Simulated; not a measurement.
# Spin waves in CrCl₃

CrCl₃ (space group P1̄, No. 2), with a = 5.996 Å, b = 5.996 Å, c = 6.290 Å, α = 98.6°, β = 98.7° and γ = 120.0°. Magnons computed with LDA with a Hubbard term (U − J = 3.5 eV on Cr, a chosen value on which the result depends), from exchange couplings between the atomic moments.

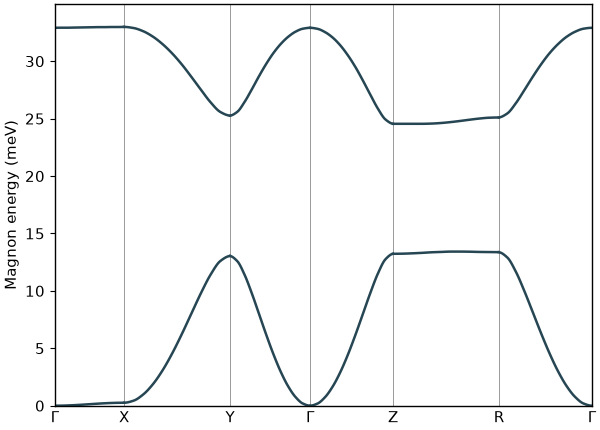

The order computed is ferromagnetic, with moments of 2.82 μB on Cr. Of the magnetic orders that were compared for this material it has the lowest energy; the real crystal may still order differently. Two branches, one for each magnetic atom of the cell, reach up to 33.0 meV, at X. From Γ towards X the lowest branch starts as the square of the wavevector, as it should in a ferromagnet; the stiffness in that direction is about 2.3 meV Å². The calculation knows no magnetic anisotropy, which would open a small gap at Γ.

The run says nothing on whether this crystal structure is the stable one.

Measured cost: 45 min on 4 threads of Arm Neoverse V2, shared host (SCF, exchange couplings and bands, from a saved state, LDA+U, spin-polarised, CrCl3, 8 atoms, k-mesh 6×6×6, cutoff 420 eV). The earlier runs whose files it reads are not counted.
